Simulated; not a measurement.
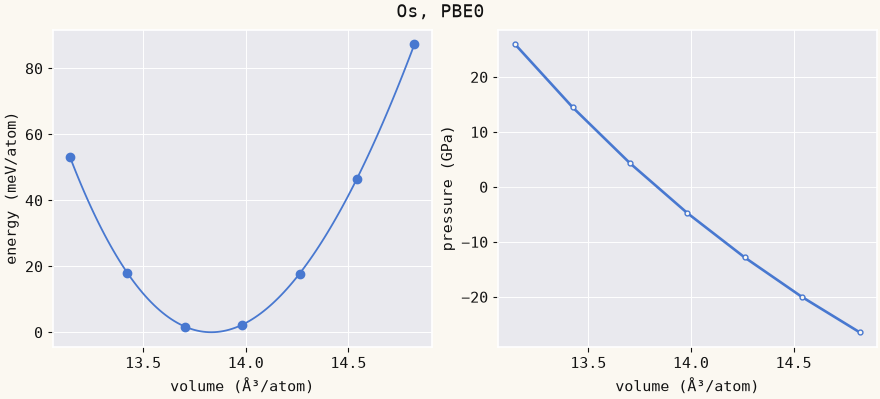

The plot gives the computed energy and pressure against volume for Os, space group P6_3/mmc (No. 194).

Cell as given: a = 2.734 Å, b = 2.734 Å, c = 4.320 Å, α = 90.00°, β = 90.00°, γ = 120.00°; 2 atoms.

How it was computed, with an electronic-structure code: plane-wave DFT, no spin polarisation; energies at scaled volumes of the given cell, shape and fractions fixed, counted from the fit's minimum, third-order Birch-Murnaghan fit. Level: PBE0.

k mesh 6×6×3; occupations Fermi–Dirac; smearing width 0.05 eV; potentials built-in PAW; wave cutoff 420 eV; density cutoff 1680 eV.

### What equilibrium volume and bulk modulus follow from the curve?

A third-order Birch–Murnaghan fit gives V0 = 13.83 Å³/atom, B0 = 451 GPa and B′ = 4.7.

### What does the pressure do across the range?

It falls from 25.93 GPa at volume 13.14 Å³/atom to −26.44 GPa at 14.82 Å³/atom, and changes sign near 13.84 Å³/atom.

Caveats: coarse k mesh; shape and atomic fractions are frozen while scaling, which makes layered, chain and framework solids too stiff.

Wall-clock times with 2 atoms in the input: PBE0 single point (6 runs), 7.8 to 8.6 s each; PBE0 equation of state, 58 s. They ran on 2 threads of Arm Neoverse V1. The times give a sense of scale, and aren't a controlled comparison. The hosts were shared with other jobs. The program was a development build.
